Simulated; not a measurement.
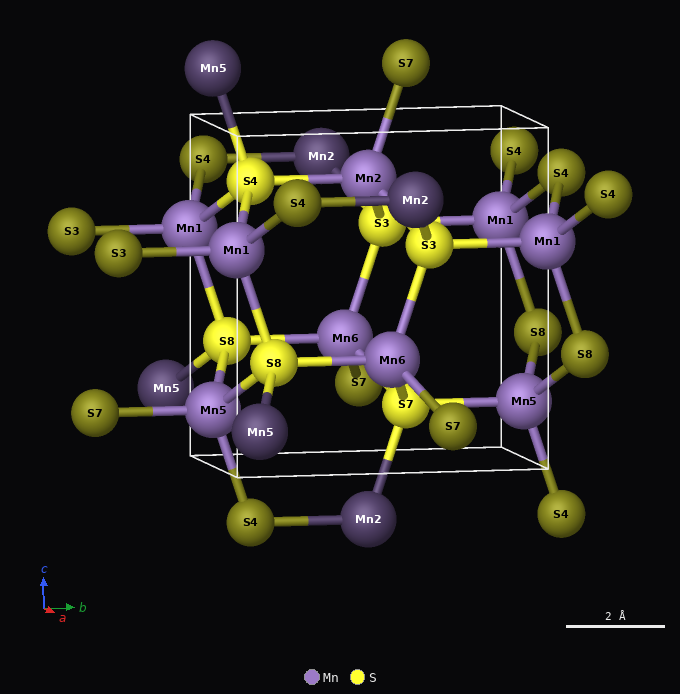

Figure 1. The structure (ball-and-stick view of the cell of the calculation, seen slightly off an axis; neighbours outside the cell are drawn fainter; atoms are numbered from 1 in the order of the input).

**Run report: MnS, single-point calculation**

MnS (P6₃mc, 8 atoms in the cell), computed with DFT PBE+U, scalar-relativistic, plane waves, PAW, Ueff = 3.9 eV on Mn d, spin-polarised.

The structure derives from an entry of the Crystallography Open Database. Figures and captions count atoms from 1; the log counts them from 0 in places.

### Input
```yaml
crystal:
  lattice:
    - [-4.0783888017, 0.0, 0.0]
    - [0.0, 0.0, -6.5794677615]
    - [1.0e-10, -7.0639766176, 0.0]
  atoms:
    - { symbol: Mn, position: [0.0, -0.0031042572, -0.3333333333], spin: 5.0 }
    - { symbol: Mn, position: [-0.5, -0.5031042572, -0.1666666667], spin: -5.0 }
    - { symbol: S, position: [0.0, -0.3818957428, -0.3333333333] }
    - { symbol: S, position: [-0.5, -0.8818957428, -0.1666666667] }
    - { symbol: Mn, position: [0.5, -0.0031042572, 0.1666666667], spin: -5.0 }
    - { symbol: Mn, position: [0.0, -0.5031042572, 0.3333333333], spin: 5.0 }
    - { symbol: S, position: [0.5, -0.3818957428, 0.1666666667] }
    - { symbol: S, position: [0.0, -0.8818957428, 0.3333333333] }
basis:
  ecutwfc: 420
  ecutrho_ratio: 4
kpoints:
  mp_grid: { grid: [6, 4, 4] }
hamiltonian:
  xc: pbe
  hubbard: { sites: [{ species: Mn, l: d, u_eff: 3.9 }] }
scf:
  occupations: { method: gaussian, width: 0.05 }
  lower_state_search: "off"
output:
  forces: true
  stress: true
  eigenvalues: true
  populations: true
  hubbard: { sites: [{ species: Mn, l: d }] }
magnetization:
  spin_polarized: true
checkpoint:
  read: start.run
  write: ck
  compress: false
  write_wavefunctions: false
  write_every: 100000
```

Launch command:
```bash
dft run input.yaml --threads 4 --pin off --max-ram 10240MiB --backend cpu --events-out ev --progress --plain --runs-dir out
```

### Log
```
Mn: projections on atomic orbitals take those of the free atom [Ne] 3s2 3p6 3d5 4s2, of charge +0.00 (hamiltonian.pseudopotentials.projection_atoms); the dataset's partial waves leave at most 9.0e-7 of an orbital's norm unspanned inside its sphere
S: projections on atomic orbitals take those of the free atom [Ne] 3s2 3p4, of charge +0.00 (hamiltonian.pseudopotentials.projection_atoms); the dataset's partial waves leave at most 1.6e-7 of an orbital's norm unspanned inside its sphere
Engine: dft, aarch64-unknown-linux-gnu
Pseudopotentials: kind: paw
Pseudopotential: Mn, paw, valence charge 15, recommended cutoff 420 eV (normal), Mn.paw
Pseudopotential: S, paw, valence charge 6, recommended cutoff 420 eV (normal), S.paw
Functional definition: PBE
  parameter kappa = 0.804
  parameter beta = 0.06672455060314922
  exchange = pbe_x(kappa = kappa, mu = beta*pi^2/3)
  correlation = pbe_c(beta = beta)
Crystal: 8 atoms, lattice volume = 189.552 Å³
Basis set: ecut = 420 eV, 3671 PW (Γ), exchange–correlation on 60×90×96 points (8 copies of the dense FFT grid, shifted against one another)
Bands: 63, of which v1, the nominal top of the filled ones, is band 42 counted from 1 (41 counted from 0)
Symmetry: 4 space group operations
Space group: Pmc21 (ITA 26), of the structure as read, at distance tolerance 5.7e-5 Å
Magnetic group: BNS 26.76 (UNI 174), of the structure as read, at distance tolerance 5.7e-5 Å
k-points: 36 of 96 (time reversal used)
Non-local potential: Mn, projectors of the file, l = 0: 3, l = 1: 2, l = 2: 3, l = 3: 1
Non-local potential: S, projectors of the file, l = 0: 2, l = 1: 2, l = 2: 2
PAW form: soft (Blöchl's): semilocal exchange-correlation on the pseudo side does not see the compensation charge
PAW one-centre angular grid: Mn, 590 points (default); XC on 64 Gauss nodes
PAW one-centre angular grid: S, 110 points (default); XC on 64 Gauss nodes
Initial density: read from a saved state, or passed on in memory by an earlier SCF of this step, an earlier step, the calling program or the single point that the run made first
Stability of the state it starts from, as read at its close in the collinear treatment: not read negative (Ritz values of 1 − χ₀K, real part plus size of imaginary part, from 0.92 to 0.95, by its mixing steps under the symmetry group of the SCF that read it); its run was given moments
Starting moments: Σ|m| = 20 μB on 4 of 8 sites; this step starts from the density that it was given
Initial wavefunctions: pseudopotential atomic-orbital guess
Functional: x = pbe(κ = 0.804, μ = 0.2195149727645171), c = pbe(β = 0.06672455060314922)
the translation (0.5, 0, 0.5) carries every atom to within crystal.symmetry.tolerance of an atom of its element with the starting moment reversed, but both spin channels are solved: the run starts from a saved state that isn't shown to keep it, or this solve from the single point that its walk made first
iter 1 solved again at ethr=1.27e-7 eV; its pass at ethr=3.10e-3 eV (dr2=1.07e-4 eV) is discarded
SCF iter   1: F=—  HF=-19205.204866 eV  |F-HF|=—  |Δ(HF+E_count)|=         —  Δρ=1.04e-4 (↑1.04e-4 ↓1.04e-4)  dr2=8.04e-5  dr2_m=8.16e-6  M=0.000 μB ∫|m|=19.492 μB  β_m=0.30  ethr=1.27e-7  ⟨swp⟩=3.0  Hψ=30505  notcnv=0
preconditioner: auto → Resta (q_TF=auto, 2.382 Å⁻¹)  ε∞=5.1  [insulator: Δε(μ)=2.646 eV  Ē_g=9.629 eV  σ=0.050 eV  W_gap=1.00  n_scr=42 (ndim 8)  ℏωp=19.4 eV  f_vac=0.067  D(μ)=0.00/eV (n_scr^D=0)  ε∞_Penn≈5.1]
spin=Collinear: Resta preconditioning applied to the charge; magnetization (m = ρ↑ − ρ↓) channel mixes plain (no charge-response kernel on spin).
SCF iter   2: F=—  HF=-19205.204866 eV  |F-HF|=—  |Δ(HF+E_count)|=   2.67e-7  Δρ=7.34e-5 (↑7.34e-5 ↓7.34e-5)  dr2=3.73e-5  dr2_m=4.38e-6  M=0.000 μB ∫|m|=19.492 μB  β_m=0.62  ethr=9.57e-8  ⟨swp⟩=1.0  Hψ=4536  notcnv=0
SCF iter   3: F=—  HF=-19205.204870 eV  |F-HF|=—  |Δ(HF+E_count)|=   4.03e-6  Δρ=1.64e-5 (↑1.64e-5 ↓1.64e-5)  dr2=1.65e-6  dr2_m=1.86e-7  M=0.000 μB ∫|m|=19.493 μB  β_m=0.81  ethr=4.44e-8  ⟨swp⟩=2.0  Hψ=6408  notcnv=0
SCF iter   4: F=—  HF=-19205.204872 eV  |F-HF|=—  |Δ(HF+E_count)|=   1.74e-6  Δρ=7.00e-6 (↑6.97e-6 ↓7.00e-6)  dr2=3.19e-7  dr2_m=1.07e-8  M=0.000 μB ∫|m|=19.493 μB  β_m=0.72  ethr=1.96e-9  ⟨swp⟩=2.0  Hψ=6408  notcnv=0
iter 5 met the thresholds in force, and the SCF goes on: an eigenvalue changes by 0.10 meV, over its tolerance of 0.06 meV (output.eigenvalues, Limitations)
SCF iter   5: F=-19205.204872 eV  HF=-19205.204872 eV  |F-HF|=5.81e-8  |Δ(HF+E_count)|=   5.67e-8  Δρ=2.92e-6 (↑2.92e-6 ↓2.92e-6)  dr2=3.77e-8  dr2_m=4.15e-9  M=0.000 μB ∫|m|=19.493 μB  β_m=0.83  ethr=1.19e-10  ⟨swp⟩=6.2  Hψ=18853  notcnv=0
SCF iter   6: F=-19205.204872 eV  HF=-19205.204872 eV  |F-HF|=8.75e-9  |Δ(HF+E_count)|=   6.66e-8  Δρ=6.57e-7 (↑6.55e-7 ↓6.57e-7)  dr2=3.30e-9  dr2_m=2.70e-10  M=0.000 μB ∫|m|=19.493 μB  ethr=4.48e-11  ⟨swp⟩=2.0  Hψ=12274  notcnv=0
SCF 1 converged in 6 iterations: F = -19205.204872 eV  dr2 = 3.30e-9
  greatest PAW one-centre occupation: 1.003 electrons in one spin orbital (limit 2), on the Mn atom at site 4 (counted from 0), in its partial waves of l = 1
```

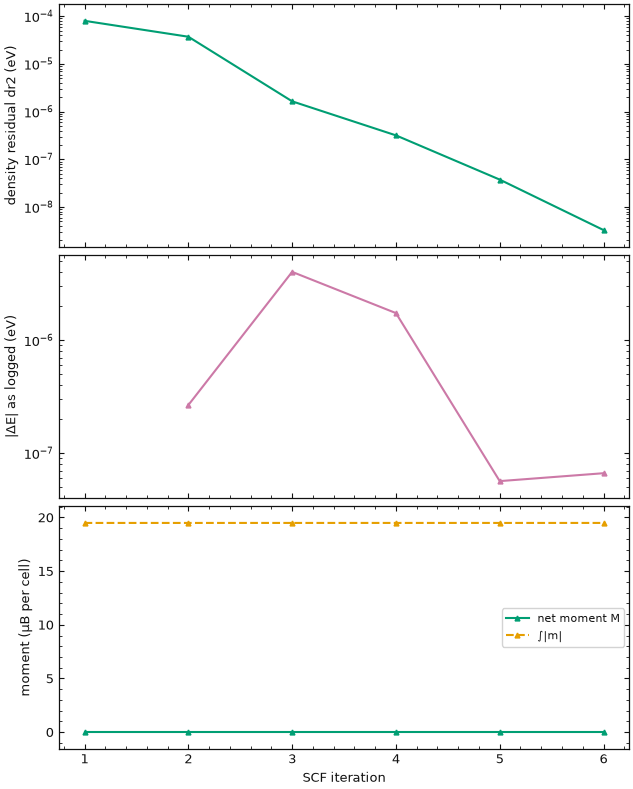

Figure 2. Convergence of the self-consistent field: density residual dr2, size of the energy change and magnetic moment against the SCF iteration. The residual falls at every step. The net moment stays at 0.0 μB per cell.

```
SCF converged after 6 iterations
an eigenvalue changed by more than its tolerance at an iteration that met the thresholds in force, so the SCF went on 1 time: the last check found none over its tolerance
Magnetization: 0.0000 μB (42.0000 up, 42.0000 down)
Absolute magnetization: 19.4928 μB (∫|ρ↑−ρ↓|, with the PAW one-centre terms)
Spin contamination: 9.9248 ħ² per cell (⟨S²⟩ above its minimum at these occupations)
Per-site moments (μB) at R_I (Å): [(4.365911609616029, 1.0254923177273647), (-4.365911609712413, 1.0254923177273647), (0.00017163837355392485, 1.0254923177273647), (-0.000171635941129731, 1.0254923177273647), (-4.365911609712413, 1.025492317727365), (4.365911609616028, 1.025492317727365), (-0.00017163594113014875, 1.025492317727365), (0.00017163837355326048, 1.025492317727365)]
Free energy (F): -19205.204872 eV
Harris-Foulkes:  -19205.204872 eV  (|F-HF|=8.75e-9)
Internal energy: -19205.204872 eV  (E = F + TS)
E sigma→0 (E₀):  -19205.204872 eV
Fermi energy:    6.524044 eV
--- Per-component energies (eV) ---
  E_band       = -1541.914778
  E_kinetic    = 1610.947130
  E_local      = -11464.082533  (includes V_loc(G=0)·N_el)
  E_nonlocal   = 1121.829801
  E_hartree    = 4693.887672
  E_xc         = -828.599345
  E_vxc        = -911.802964  (∫ρ·V_xc dr)
  E_hubbard    = 2.227271  (on-site DFT+U / exact-exchange correction)
  E_vhub       = -36.474146  (the Hubbard potential's part of the band-sum identity)
  E_paw        = -7626.373174  (= ΣΔE_a)
  E_vpaw       = -1250.109316  (= ΣTr[D̂ρ^β])
  E_aug_tail   = -0.000033  (compensation charges beyond the density's cutoff)
  E_ewald      = -6715.041661
  E_smearing   = -0.000000  (= −TS)
  E_closure    = 0.000000  (closes the sum)
  Σ components = -19205.204872   (vs F -19205.204872, Δ=0.00e0)
--- Forces (eV/Å), atoms counted from 1 ---
  atom   1  Mn     0.00000000    -0.00441621     0.01768983
  atom   2  Mn    -0.00000000     0.00441629     0.01768984
  atom   3  S     -0.00000000     0.01682563    -0.01769759
  atom   4  S      0.00000000    -0.01682557    -0.01769756
  atom   5  Mn     0.00000000    -0.00441629     0.01768984
  atom   6  Mn    -0.00000000     0.00441621     0.01768983
  atom   7  S     -0.00000000     0.01682557    -0.01769756
  atom   8  S      0.00000000    -0.01682563    -0.01769759
  max |Σ_I F_I| component: 3.10e-5 eV/Å
--- Stress (GPa, compression-positive) ---
       -1.086494       0.000000       0.000000
        0.000000      -1.461261       0.000000
        0.000000       0.000000      -1.125955
  P = ⅓ Tr σ = -1.2246 GPa (-12.246 kbar)
--- Band table (eV; the first three rows and the last of 72) ---
  k-point 0 ↑: bands = ["-75.7884", "-75.7883", "-70.8741", "-70.8740", "-44.5271", "-44.5269", "-44.5235", "-44.5234", "-44.5209", "-44.5209", "-39.7034", "-39.7027", "-39.7021", "-39.7020", "-39.7007", "-39.7006", "-6.6803", "-6.1452", "-6.1049", "-5.9527", "0.6758", "0.6969", "0.7010", "0.7107", "0.7635", "0.7880", "1.1123", "1.2293", "1.2586", "1.2739", "1.6313", "1.9139", "2.5744", "3.0114", "3.4982", "4.0905", "4.1524", "4.5880", "4.9834", "5.0300", "5.0363", "5.1513", "7.8469", "8.5453", "9.0517", "9.2094", "9.2482", "9.2596", "9.3110", "9.5338", "9.8220", "9.8642", "9.9987", "10.0788", "10.7871", "11.0053", "11.6517", "12.6678", "12.7868", "12.9292", "13.2004", "13.2911", "13.8543"]
  k-point 1 ↑: bands = ["-75.7884", "-75.7883", "-70.8741", "-70.8740", "-44.5271", "-44.5269", "-44.5235", "-44.5234", "-44.5209", "-44.5209", "-39.7034", "-39.7027", "-39.7021", "-39.7020", "-39.7008", "-39.7007", "-6.6147", "-6.2439", "-6.0792", "-5.9576", "0.6011", "0.6779", "0.6931", "0.7058", "0.7528", "0.8295", "1.1116", "1.2344", "1.2583", "1.2637", "1.7261", "2.1378", "2.6036", "2.9447", "3.5326", "4.0898", "4.1774", "4.4049", "4.6531", "4.9489", "5.0184", "5.1869", "8.3195", "8.7276", "9.0937", "9.1556", "9.2046", "9.2932", "9.3784", "9.7624", "9.7713", "9.8490", "9.9474", "10.0299", "10.8150", "10.9847", "11.6031", "12.4502", "12.7557", "12.8930", "13.3249", "13.3272", "13.5356"]
  k-point 2 ↑: bands = ["-75.7883", "-75.7883", "-70.8741", "-70.8740", "-44.5271", "-44.5268", "-44.5235", "-44.5234", "-44.5209", "-44.5209", "-39.7034", "-39.7027", "-39.7021", "-39.7020", "-39.7008", "-39.7007", "-6.4515", "-6.4359", "-6.0111", "-6.0092", "0.5507", "0.6765", "0.6827", "0.6867", "0.7611", "0.8349", "1.1110", "1.2384", "1.2474", "1.2579", "1.9025", "2.2429", "2.6244", "3.0653", "3.5701", "3.9139", "4.0871", "4.1990", "4.5431", "4.8819", "5.0041", "5.2012", "8.8596", "9.0563", "9.1690", "9.2071", "9.2194", "9.3222", "9.4412", "9.4460", "9.7317", "9.7956", "9.8879", "9.9649", "10.8445", "11.2297", "11.4582", "12.2525", "12.7209", "12.9568", "13.1676", "13.3569", "13.6388"]
  k-point 35 ↓: bands = ["-75.7883", "-75.7883", "-70.8740", "-70.8740", "-44.5269", "-44.5269", "-44.5234", "-44.5234", "-44.5219", "-44.5219", "-39.7036", "-39.7036", "-39.7030", "-39.7030", "-39.7005", "-39.7005", "-6.0462", "-6.0462", "-6.0291", "-6.0291", "0.6845", "0.6845", "0.6875", "0.6875", "0.8945", "0.8945", "1.2289", "1.2289", "1.2422", "1.2422", "1.7821", "1.7821", "2.3108", "2.3108", "3.7731", "3.7731", "4.0419", "4.0419", "4.2954", "4.2954", "4.5812", "4.5812", "8.6239", "8.6239", "8.9479", "8.9479", "8.9807", "8.9807", "9.2816", "9.2816", "9.5910", "9.5910", "10.4311", "10.4311", "10.5748", "10.5748", "12.0425", "12.0425", "12.4503", "12.4503", "13.9607", "13.9607", "14.2496"]
Occupation matrices written to [file]
--- Löwdin populations: 8 sites ---
  site symbol       q [e]    m [muB]
     0     Mn     13.8437     4.7394
     1     Mn     13.8437    -4.7394
     2      S      7.0140     0.0009
     3      S      7.0140    -0.0009
     4     Mn     13.8437    -4.7394
     5     Mn     13.8437     4.7394
     6      S      7.0140    -0.0009
     7      S      7.0140     0.0009
  spilling = 0.006776 (of n_electrons = 84.000000)
--- Occupation matrices: 4 shells (run DFT+U table (all-electron-ortho-atomic); ε = 4.06e-4) ---
  Mn0 d_3D: site group C3v (3m); on the run's cell Cs (m)
  Mn0 d_3D up     Tr n = 4.9718  λ = 0.992 0.993 0.993 0.997 0.997  [x2-y2 0.68 (T2 1.00) E(0.99)/A'(1.00) | 2× z2 0.50 (T2 1.00) E(0.50)/A'(0.50) | 2× yz 0.34 (E 1.00) E(1.00)/A'(0.50)]
  Mn0 d_3D dn     Tr n = 0.2755  λ = 0.025 0.028 0.072 0.075 0.076  [yz 0.69 (E 1.00) E(1.00)/A'(1.00) | xz 0.69 (E 1.00) E(1.00)/A''(1.00) | xy 0.69 (T2 1.00) E(1.00)/A''(1.00) | z2 0.63 (T2 1.00) A1(0.63)/A'(1.00) | x2-y2 0.45 (T2 1.00) E(0.64)/A'(1.00)]
  Mn1 d_3D: site group C3v (3m); on the run's cell Cs (m)
  Mn1 d_3D up     Tr n = 0.2755  λ = 0.025 0.028 0.072 0.075 0.076  [yz 0.69 (E 1.00) E(1.00)/A'(1.00) | xz 0.69 (E 1.00) E(1.00)/A''(1.00) | xy 0.69 (T2 1.00) E(1.00)/A''(1.00) | z2 0.63 (T2 1.00) A1(0.63)/A'(1.00) | x2-y2 0.45 (T2 1.00) E(0.64)/A'(1.00)]
  Mn1 d_3D dn     Tr n = 4.9718  λ = 0.992 0.993 0.993 0.997 0.997  [x2-y2 0.68 (T2 1.00) E(0.99)/A'(1.00) | 2× z2 0.50 (T2 1.00) E(0.50)/A'(0.50) | 2× yz 0.34 (E 1.00) E(1.00)/A'(0.50)]
  Mn4 d_3D: site group C3v (3m); on the run's cell Cs (m)
  Mn4 d_3D up     Tr n = 0.2755  λ = 0.025 0.028 0.072 0.075 0.076  [yz 0.69 (E 1.00) E(1.00)/A'(1.00) | xz 0.69 (E 1.00) E(1.00)/A''(1.00) | xy 0.69 (T2 1.00) E(1.00)/A''(1.00) | z2 0.63 (T2 1.00) A1(0.63)/A'(1.00) | x2-y2 0.45 (T2 1.00) E(0.64)/A'(1.00)]
  Mn4 d_3D dn     Tr n = 4.9718  λ = 0.992 0.993 0.993 0.997 0.997  [x2-y2 0.68 (T2 1.00) E(0.99)/A'(1.00) | 2× z2 0.50 (T2 1.00) E(0.50)/A'(0.50) | 2× yz 0.34 (E 1.00) E(1.00)/A'(0.50)]
  Mn5 d_3D: site group C3v (3m); on the run's cell Cs (m)
  Mn5 d_3D up     Tr n = 4.9718  λ = 0.992 0.993 0.993 0.997 0.997  [x2-y2 0.68 (T2 1.00) E(0.99)/A'(1.00) | 2× z2 0.50 (T2 1.00) E(0.50)/A'(0.50) | 2× yz 0.34 (E 1.00) E(1.00)/A'(0.50)]
  Mn5 d_3D dn     Tr n = 0.2755  λ = 0.025 0.028 0.072 0.075 0.076  [yz 0.69 (E 1.00) E(1.00)/A'(1.00) | xz 0.69 (E 1.00) E(1.00)/A''(1.00) | xy 0.69 (T2 1.00) E(1.00)/A''(1.00) | z2 0.63 (T2 1.00) A1(0.63)/A'(1.00) | x2-y2 0.45 (T2 1.00) E(0.64)/A'(1.00)]
  Tr n, λ and their labels are of the run-group-symmetrised matrices; stabiliser: 8 of 16 elements of G0×{1,Θ} (closed), max defect 5.7e-9 at τ = 8.6e-5
```

### File populations.tsv
```
# site	symbol	l	j	q_up	q_dn
# orbitals = lowdin
# n_electrons = 84.000000
# spilling = 0.006776
# projection_atom_Mn: [Ne] 3s2 3p6 3d5 4s2
# projection_atom_S: [Ne] 3s2 3p4
0	Mn	0_3S	-	0.999796	0.999867
0	Mn	0_4S	-	0.319102	0.257902
0	Mn	1_3P	-	2.999476	2.999043
0	Mn	2_3D	-	4.973175	0.295340
1	Mn	0_3S	-	0.999867	0.999796
1	Mn	0_4S	-	0.257902	0.319102
1	Mn	1_3P	-	2.999043	2.999476
1	Mn	2_3D	-	0.295340	4.973175
2	S	0_3S	-	0.912503	0.912553
2	S	1_3P	-	2.594944	2.594001
3	S	0_3S	-	0.912553	0.912503
3	S	1_3P	-	2.594001	2.594944
4	Mn	0_3S	-	0.999867	0.999796
4	Mn	0_4S	-	0.257902	0.319102
4	Mn	1_3P	-	2.999043	2.999476
4	Mn	2_3D	-	0.295340	4.973175
5	Mn	0_3S	-	0.999796	0.999867
5	Mn	0_4S	-	0.319102	0.257902
5	Mn	1_3P	-	2.999476	2.999043
5	Mn	2_3D	-	4.973175	0.295340
6	S	0_3S	-	0.912553	0.912503
6	S	1_3P	-	2.594001	2.594944
7	S	0_3S	-	0.912503	0.912553
7	S	1_3P	-	2.594944	2.594001
```

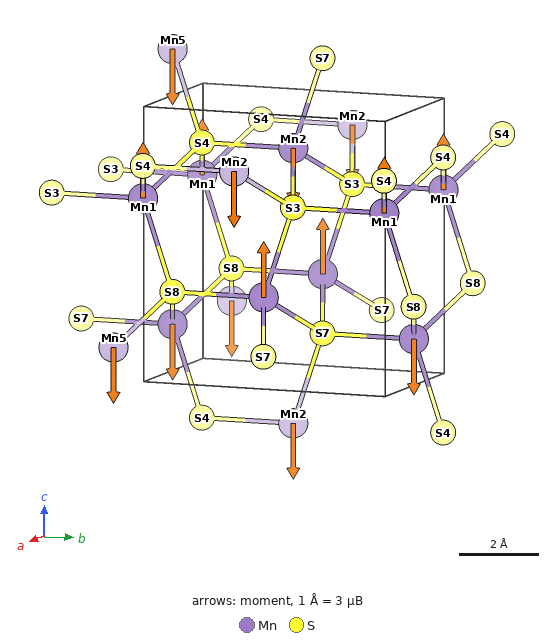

Figure 3. Magnetic moments of the sites as orange arrows (ball-and-stick view of the cell of the calculation, seen slightly off an axis; neighbours outside the cell are drawn fainter; atoms are numbered from 1 in the order of the input); small moments hardly show. The run is collinear, so the axis drawn is arbitrary. Site moments: Mn2, Mn5 (−4.37 μB); Mn1, Mn6 (4.37 μB). They are counted near the atoms and needn't add up to the moment of the cell.

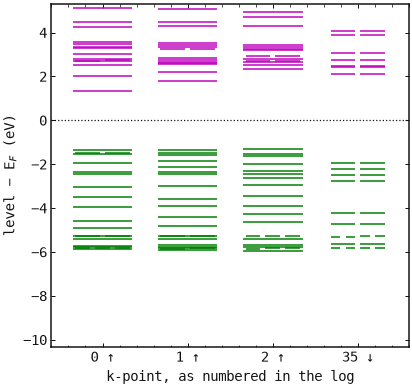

Figure 4. Kohn–Sham levels near the Fermi level (dotted) at the few k-points that the log prints; levels within 0.02 eV of each other stand side by side. Among these points the highest filled and lowest empty levels are 2.65 eV apart, which is the gap on the mesh.

### Results in brief

- outcome: converged
- space group (tolerance 0.01 Å): P6₃mc (186)
- electrons treated: 84
- free energy: −19205.2049 eV
- Fermi energy: 6.524 eV
- gap on the k-point mesh: 2.65 eV
- net moment of the cell: 0.00 μB
- integrated absolute moment: 19.49 μB
- pressure: −1.22 GPa
- largest force (length of the vector): 0.024 eV/Å
- hardware: 4 threads of Arm Neoverse V1, 24 GiB of memory available, shared host
- wall time: 30 s (CPU time 1.9 min)
- peak memory: 1.1 GiB
